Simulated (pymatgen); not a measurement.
# X-ray and neutron powder patterns of BaCu₁₃

BaCu₁₃ in the cubic space group Fm3̄c, with a = 11.607 Å (computed by DFT). Both patterns were computed from this one structure by kinematic theory, for Mo Kα radiation (0.7107 Å) and neutrons of 1.1545 Å (nuclear scattering alone). The axis d doesn’t depend on the wavelength, so lines of the same planes stand at the same place.

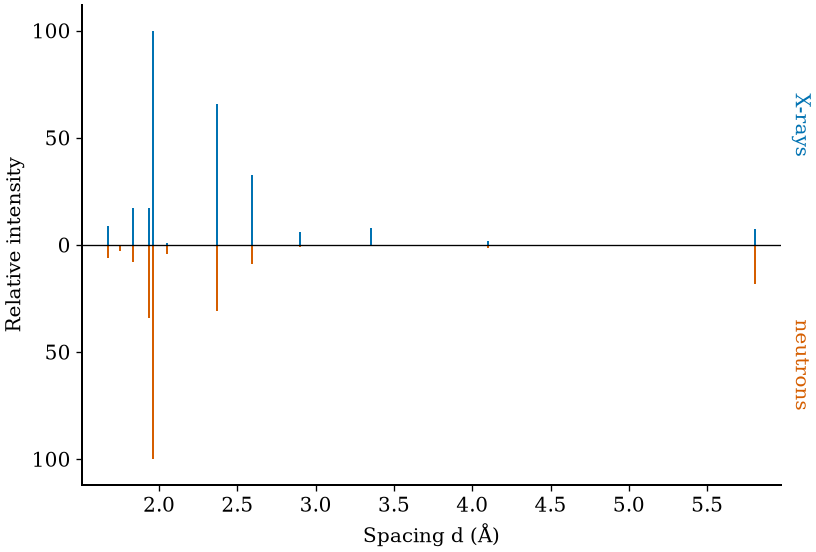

(531), at d = 1.962 Å, is the strongest line with both in the range shown. (422) goes from 66 % with X-rays to 31 % with neutrons. X-rays scatter from electrons, so Ba with 56 of them outweighs Cu with 29, and the atoms' scattering falls off towards small d. Neutrons scatter from nuclei, without such a fall-off, and with scattering lengths that have nothing to do with the number of electrons: 5.1 fm for Ba and 7.7 fm for Cu. Both patterns are scaled to their strongest line in the range shown; lines under about 0.5 % are missing.

Run times and hardware (pymatgen, BaCu13), all on 1 thread of Arm Neoverse V1, shared host:

| run | wall time |
| --- | --- |
| X-ray powder pattern | 1.6 s |
| neutron powder pattern | 1.7 s |
